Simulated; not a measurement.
# Polarisability and absorbance of two-dimensional EuH2O2 (model structure), part 2 of 2

Wanted: the polarisability per area and the absorbance of a EuH2O2 (model structure) sheet. The structure is a model built here, which may or may not match a known phase.

DFT, PBE+U, plane-wave PAW, default files, scalar-relativistic, independent-particle optical response without local fields.

So far: Starting point; Relaxation.

## (3) Ground state and bands

The self-consistent density comes first; it also tells whether there is a gap, which decides the occupations and the need for a Drude term.

This step: DFT, PBE+U, plane-wave PAW, default files, scalar-relativistic, ground state.

The cell differs from the one that the last finished run ended in (c 32.668 → 19.320 Å).

Input file input.yaml:

```yaml
crystal:
  lattice:
    - [3.9166177126, 0.0, 0.0]
    - [-1.9583088563, 3.391890436, 0.0]
    - [0.0, 0.0, 19.32]
  atoms:
    - { symbol: Eu, position: [0.6666666667, 0.3333333333, 0.5], spin: 7.0 }
    - { symbol: O, position: [0.0, 0.0, 0.5617052501] }
    - { symbol: O, position: [0.3333333333, 0.6666666667, 0.4382947499] }
    - { symbol: H, position: [0.0, 0.0, 0.6117977587] }
    - { symbol: H, position: [0.3333333333, 0.6666666667, 0.3882022413] }
magnetization:
  spin_polarized: true
kpoints:
  mp_grid: { grid: [8, 8, 1] }
  band_path:
    path:
      - [0.0, 0.0, 0.0]
      - [0.5, 0.0, 0.0]
      - [0.33333333, 0.33333333, 0.0]
      - [0.0, 0.0, 0.0]
    npoints: 20
scf:
  occupations: { method: fermi_dirac, width: 0.05 }
  n_extra_bands: 13
hamiltonian:
  xc: pbe
  pseudopotentials: { kind: paw }
  hubbard: [{ species: Eu, l: f, u_eff: 6 }]
output:
  forces: true
  stress: true
  populations: true
  write_bands: true
```

The run is started by

```console
$ dft run input.yaml --threads 4 --pin off --max-ram 8192MiB --backend cpu --events-out ev --progress --plain --runs-dir out
```

Numbers of over 12 decimals in the logs are rounded to 6 here.

The log of the run:

```text
[...]
Crystal: 5 atoms, lattice volume = 256.661 Å³
Basis set: ecut = 420 eV, 5057 PW (Γ), exchange–correlation on 54×54×270 points (8 copies of the dense FFT grid, shifted against one another)
Bands: 29, of which v1, the nominal top of the filled ones, is band 16 counted from 1 (15 counted from 0)
Symmetry: 12 space group operations
[...]
k-points: 10 of 64
[...]
SCF iter   1: F=—  HF=-9939.089441 eV  |F-HF|=—  |Δ(HF+E_count)|=         —  Δρ=4.44e-2 (↑4.44e-2 ↓3.72e-2)  dr2=1.67e1  dr2_m=6.19e-1  M=7.000 μB ∫|m|=7.037 μB  β_m=0.30  ethr=3.10e-3  ⟨swp⟩=6.8  Hψ=2977  notcnv=0  defer=5
[...]
SCF iter   1: F=—  HF=-9936.747019 eV  |F-HF|=—  |Δ(HF+E_count)|=         —  Δρ=1.24e-4 (↑1.24e-4 ↓4.11e-5)  dr2=4.65e-5  dr2_m=9.09e-6  M=7.000 μB ∫|m|=7.099 μB  ethr=1.76e-7  ⟨swp⟩=3.2  Hψ=5025  notcnv=0
iteration 1: the SCF starts in the orbital order of the open f shells that the search before it chose, by its bands or by converging an SCF in each of two, with that order's moments; no other order was found more than 0.2 meV higher (one found slightly lower counts as degenerate)
[...]
SCF iter   2: F=—  HF=-9936.747080 eV  |F-HF|=—  |Δ(HF+E_count)|=   6.08e-5  Δρ=1.65e-4 (↑1.65e-4 ↓5.34e-5)  dr2=1.16e-4  dr2_m=1.07e-5  M=7.000 μB ∫|m|=7.099 μB  β_m=0.30  ethr=1.50e-7  ⟨swp⟩=2.6  Hψ=1068  notcnv=0
[...]
SCF iter   5: F=-9936.747028 eV  HF=-9936.747028 eV  |F-HF|=3.28e-9  |Δ(HF+E_count)|=   1.75e-7  Δρ=4.59e-6 (↑4.59e-6 ↓1.78e-6)  dr2=5.08e-8  dr2_m=1.45e-8  M=7.000 μB ∫|m|=7.099 μB  ethr=3.23e-10  ⟨swp⟩=7.8  Hψ=3132  notcnv=0
SCF 1 converged in 5 iterations: F = -9936.747028 eV  dr2 = 5.08e-8
[...]
NSCF: frozen V_eff on 61 k-points
SCF converged after 12 iterations (7 of them in the search for the orbital order of the open f shells)
Magnetization: 7.0000 μB (19.0000 up, 12.0000 down)
Absolute magnetization: 7.0994 μB (∫|ρ↑−ρ↓|, with the PAW one-centre terms)
[...]
Per-site moments (μB) at R_I (Å): [(6.769180, 1.054461), (-0.010937, 0.399212), (-0.010937, 0.399212), (0.000310694, 0.399212), (0.000310694, 0.399212)]
Free energy (F): -9936.747028 eV
[...]
Internal energy: -9936.747028 eV  (E = F + TS)
E sigma→0 (E₀):  -9936.747028 eV
Entropy (-TS):   -0.000000 eV (-0.000 meV/atom)
Fermi energy:    0.338551 eV
[...]
--- Forces (eV/Å), atoms counted from 1 ---
  atom   1  Eu     0.00000000    -0.00000000     0.00000000
  atom   2  O      0.00000000    -0.00000000    -0.00890590
  atom   3  O      0.00000000     0.00000000     0.00890590
  atom   4  H     -0.00000000    -0.00000000     0.00983195
  atom   5  H      0.00000000     0.00000000    -0.00983195
  max |Σ_I F_I| component: 3.61e-20 eV/Å
--- Stress (GPa, compression-positive) ---
        0.008227       0.000000       0.000000
        0.000000       0.008227      -0.000000
        0.000000      -0.000000       0.011948
  P = ⅓ Tr σ = 0.0095 GPa (0.095 kbar)
--- Band table (eV; the first three rows and the last of 20) ---
  k-point 0 ↑: bands = [... 12 lower, -0.8627, -0.7472, -0.7472, -0.6140, -0.5055, -0.3352, -0.3352, 0.8980, ... 9 higher]
  k-point 1 ↑: bands = [... 12 lower, -0.8443, -0.7502, -0.7495, -0.6221, -0.5125, -0.4135, -0.3746, 1.1920, ... 9 higher]
  k-point 2 ↑: bands = [... 12 lower, -0.8065, -0.7602, -0.7587, -0.6538, -0.5868, -0.4978, -0.4381, 1.8919, ... 9 higher]
  k-point 9 ↓: bands = [... 12 lower, 4.2855, 4.3735, 4.4413, 4.7595, 5.1540, 5.8772, 6.1078, 6.3492, ... 9 higher]
Occupation matrices written to <dir>
--- Löwdin populations: 5 sites ---
  site symbol       q [e]    m [muB]
     0     Eu     16.2014     7.0292
     1      O      6.6984    -0.0194
     2      O      6.6984    -0.0194
     3      H      0.6306     0.0009
     4      H      0.6306     0.0009
  spilling = 0.004539 (of n_electrons = 31.000000)
```

Elapsed: 9.5 s, on 4 threads of Intel Xeon Platinum 8488C (Sapphire Rapids), shared host; peak memory 0.97 GiB.

In the SCF lines HF is the Harris–Foulkes energy and dr2 the Hartree energy of the density residual, in eV; the loop may stop once dr2 is under the threshold and the program's other checks hold. Hψ counts applications of the Hamiltonian.

Read-outs, printed or worked out from the files:

```
free energy            : -9936.7470 eV
Fermi energy           : 0.3386 eV
gap by band count      : 1.233 eV
magnetization          : 7.000 μB
absolute magnetization : 7.099 μB
site moments           : 6.769, -0.01094, -0.01094, 3.11e-4, 3.11e-4 μB
electrons              : 31
symmetry operations    : 12
gap on the path        : 1.233 eV
```

There is a gap, 1.23 eV on the path, so no carriers' term is needed. The cell is left with forces up to 0.01 eV/Å after its relaxation.

Both spins together. The electronic bands at the labelled points (eV, zero at the Fermi level; v1 is the highest filled band, c1 the lowest empty one):

| point | v4 | v3 | v2 | v1 | c1 | c2 | c3 | c4 |
| --- | --- | --- | --- | --- | --- | --- | --- | --- |
| Γ | -0.95 | -0.84 | -0.67 | -0.67 | 0.56 | 0.67 | 1.10 | 1.15 |
| M | -1.07 | -1.05 | -0.84 | -0.80 | 2.83 | 3.44 | 3.52 | 3.67 |
| K | -1.05 | -1.05 | -1.01 | -0.89 | 3.60 | 3.86 | 3.86 | 4.07 |
| Γ | -0.95 | -0.84 | -0.67 | -0.67 | 0.56 | 0.67 | 1.10 | 1.15 |

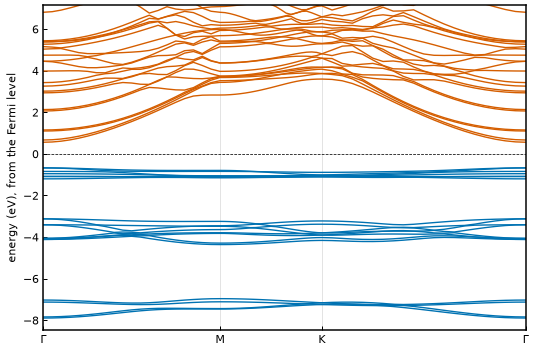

Electronic bands along the path; lines of filled and empty bands in two colours.

## (4) Spectrum

With the density converged, the vertical transitions are summed over the zone.

This step: DFT, PBE+U, plane-wave PAW, default files, scalar-relativistic, independent-particle optical response without local fields.

input.yaml, the sections that differ from step 3:

```yaml
kpoints:
  mp_grid: { grid: [8, 8, 1] }
scf:
  occupations: { method: gaussian, width: 0.02 }
output:
  optics:
    e_range: [0, 15]
    de: 0.05
    sigma: 0.05
    nscf_kmesh: { grid: [12, 12, 1] }
    bands: { spectra_wanted_up_to: 15 }
# crystal, magnetization, hamiltonian: as in step 3
```

The log of the run:

```text
[...]
Crystal: 5 atoms, lattice volume = 256.661 Å³
Basis set: ecut = 420 eV, 5057 PW (Γ)
Bands: 29, of which v1, the nominal top of the filled ones, is band 16 counted from 1 (15 counted from 0)
Symmetry: 12 space group operations
[...]
k-points: 10 of 64
[...]
SCF iter   1: F=—  HF=-9939.242131 eV  |F-HF|=—  |Δ(HF+E_count)|=         —  Δρ=4.45e-2 (↑4.45e-2 ↓3.72e-2)  dr2=1.67e1  dr2_m=6.23e-1  M=7.000 μB ∫|m|=7.037 μB  β_m=0.30  ethr=3.10e-3  ⟨swp⟩=6.6  Hψ=2902  notcnv=0  defer=1
[...]
SCF iter   9: F=-9936.747205 eV  HF=-9936.747205 eV  |F-HF|=1.46e-11  |Δ(HF+E_count)|=  4.38e-10  Δρ=1.65e-8 (↑1.65e-8 ↓1.25e-8)  dr2=6.10e-13  dr2_m=2.87e-13  M=7.000 μB ∫|m|=7.100 μB  ethr=1.00e-12  ⟨swp⟩=4.8  Hψ=1545  notcnv=0
SCF 1 converged in 9 iterations: F = -9936.747205 eV  dr2 = 6.10e-13
[...]
output.optics: what the bands over the 77 summed would add to eps1, eps2 and the energy-loss function is held between a lower and an upper bound (8 Lanczos steps). eps1, eps2 and their loss function (loss_summed_bands) are given on every row as the summed bands alone make them. Along an axis, on a row where the two bounds hold the loss function to about 1 % of the greater of itself and 0.5 % of |1/eps|, its cell (loss_completed) is given, with the completed eps1 and eps2 that it is formed of (a cell that is left empty reads nan in the table and null in the record). The two bounds hold it so along every axis on all 301 rows up to 15.000 eV. [rest of the remark cut]
SCF converged after 16 iterations (7 of them in the search for the orbital order of the open f shells)
Magnetization: 7.0000 μB (19.0000 up, 12.0000 down)
Absolute magnetization: 7.0995 μB (∫|ρ↑−ρ↓|, with the PAW one-centre terms)
[...]
Per-site moments (μB) at R_I (Å): [(6.769192, 1.054461), (-0.010946, 0.399212), (-0.010946, 0.399212), (0.000313559, 0.399212), (0.000313559, 0.399212)]
Free energy (F): -9936.747205 eV
[...]
Internal energy: -9936.747205 eV  (E = F + TS)
E sigma→0 (E₀):  -9936.747205 eV
Fermi energy:    0.281818 eV
[...]
--- Band table (eV; the first three rows and the last of 20) ---
  k-point 0 ↑: bands = [... 12 lower, -0.8630, -0.7475, -0.7475, -0.6143, -0.5058, -0.3355, -0.3355, 0.8989, ... 9 higher]
  k-point 1 ↑: bands = [... 12 lower, -0.8446, -0.7505, -0.7498, -0.6224, -0.5128, -0.4138, -0.3749, 1.1931, ... 9 higher]
  k-point 2 ↑: bands = [... 12 lower, -0.8068, -0.7605, -0.7590, -0.6541, -0.5872, -0.4981, -0.4384, 1.8930, ... 9 higher]
  k-point 9 ↓: bands = [... 12 lower, 4.2856, 4.3745, 4.4417, 4.7600, 5.1538, 5.8739, 6.0792, 6.3186, ... 9 higher]
Occupation matrices written to <dir>
```

Wall time 39 s (4 threads); peak memory 1.6 GiB; 2.3 min of CPU time.

Numbers from this step:

* magnetization: 7 μB
* absolute magnetization: 7.100 μB
* site moments: 6.769, -0.01095, -0.01095, 3.14e-4, 3.14e-4 μB
* static polarisability along x: 0.9011 Å
* onset (0.5 % absorbance, or the direct gap if higher): 3.572 eV
* strongest absorbance peak: 11.25 eV
* peak absorbance: 9.597 %
* least direct gap on the mesh: 1.234 eV
* bands summed: 77
* spectra valid up to: 19.65 eV
* program's estimate of the k-sum error in Im epsilon: 0.19 %
* electrons in the f-sum: 15.95

The absorbance of the free sheet, E ∥ x or y has structure finer than the step of the table below, so its rows give means over 1 eV, whole bins alone (the curve runs from 0 to 15 eV). Peaks (eV: height): 8.0: 6.20, 10.5: 6.78, 11.2: 9.59, 11.7: 8.51, 12.1: 6.16, 12.8: 4.47, 14.8: 3.82.

Absorbance of the free sheet, E ∥ x or y against photon energy; means over each step:

| photon energy (eV) | absorbance of the free sheet, E ∥ x or y (%) |
| --- | --- |
| 1 | 0.0284 |
| 2 | 0.0746 |
| 3 | 0.120 |
| 4 | 1.77 |
| 5 | 1.86 |
| 6 | 1.63 |
| 7 | 3.48 |
| 8 | 4.78 |
| 9 | 3.42 |
| 10 | 4.80 |
| 11 | 7.37 |
| 12 | 5.42 |
| 13 | 3.43 |
| 14 | 2.99 |

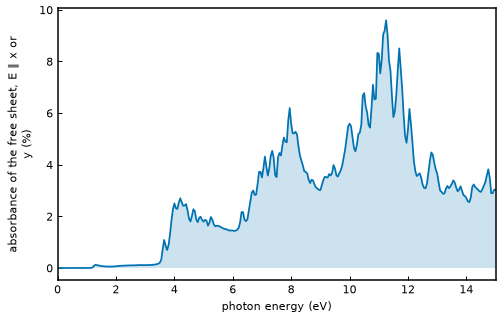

Absorbance of the free sheet, E ∥ x or y, plotted against photon energy.

The Im polarisability per area, E ∥ x or y has structure finer than the step of the table below, so its rows give means over 0.5 eV, whole bins alone (the curve runs from 0 to 15 eV). Peaks (eV: height): 4.20: 1.04, 7.10: 0.999, 7.35: 1.02, 7.95: 1.31, 10.50: 1.09, 11.25: 1.49, 11.70: 1.25.

Im polarisability per area, E ∥ x or y against photon energy; means over each step:

| photon energy (eV) | Im polarisability per area, E ∥ x or y (Å) |
| --- | --- |
| 0.5 | 0 |
| 1.0 | 0.00890 |
| 1.5 | 0.0877 |
| 2.0 | 0.0542 |
| 2.5 | 0.0627 |
| 3.0 | 0.0596 |
| 3.5 | 0.185 |
| 4.0 | 0.806 |
| 4.5 | 0.786 |
| 5.0 | 0.589 |
| 5.5 | 0.479 |
| 6.0 | 0.395 |
| 6.5 | 0.566 |
| 7.0 | 0.840 |
| 7.5 | 0.932 |
| 8.0 | 1.10 |
| 8.5 | 0.727 |
| 9.0 | 0.588 |
| 9.5 | 0.637 |
| 10.0 | 0.812 |
| 10.5 | 0.925 |
| 11.0 | 1.22 |
| 11.5 | 1.11 |
| 12.0 | 0.762 |
| 12.5 | 0.452 |
| 13.0 | 0.454 |
| 13.5 | 0.379 |
| 14.0 | 0.331 |
| 14.5 | 0.357 |

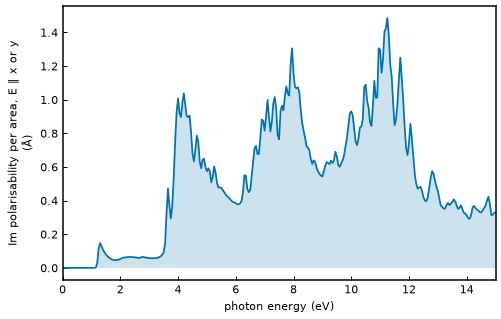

Im polarisability per area, E ∥ x or y against photon energy.

The Re polarisability per area, E ∥ x or y by photon energy:

| photon energy (eV) | Re polarisability per area, E ∥ x or y (Å) |
| --- | --- |
| 0 | 0.901 |
| 2 | 0.960 |
| 4 | 1.31 |
| 6 | 0.803 |
| 8 | 0.327 |
| 10 | 0.496 |
| 12 | -0.222 |
| 14 | -0.0483 |

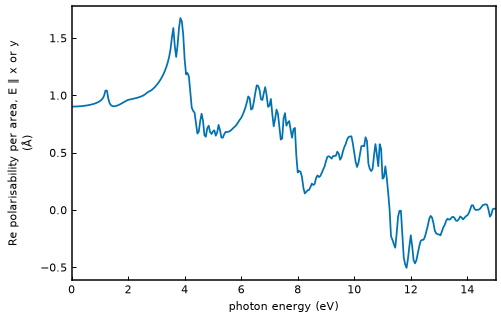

Re polarisability per area, E ∥ x or y, plotted against photon energy.

## (5) Outcome

```json
{"gap on the path": "1.23 eV", "static polarisability along x": "0.901 Å", "onset (0.5 % absorbance, or the direct gap if higher)": "3.57 eV", "strongest absorbance peak": "11.2 eV", "peak absorbance": "9.60 %"}
```

What this shows: At this level (PBE+U, independent particles) the EuH2O2 sheet has a static in-plane polarisability of 0.90 Å and absorbs 0.1 % of green light at normal incidence. The absorbance passes 0.5 % only at 3.57 eV, 2.34 eV above the least direct gap: the lowest transitions are weak or forbidden for this polarisation, or few states take part. In the base run the highest peak of the absorbance is 9.6 % of normally incident light, at 11.25 eV (E ∥ x, up to 15 eV). Excitons and phonon-assisted transitions are missing, and so are local fields. In the base run ε includes the program's bounded estimate of what the bands above those summed add. Spin-orbit coupling is left out although heavy atoms are present. The magnetic state comes from one start and need not be the lowest. In the base run the cell is 19.3 Å high, and the in-plane polarisability is (ε − 1) times that height over 4π; a run in another cell uses its own height.

[Logs are printed without paths, hosts, clocks, repeated set-up lines and the standing remarks that a program may print on its own settings, such as how far it seeks lower states.]

[Hosts, paths, dates, database ids (printed as entryN), source tags and the programs' standing remarks are cut or masked in the printed files.]
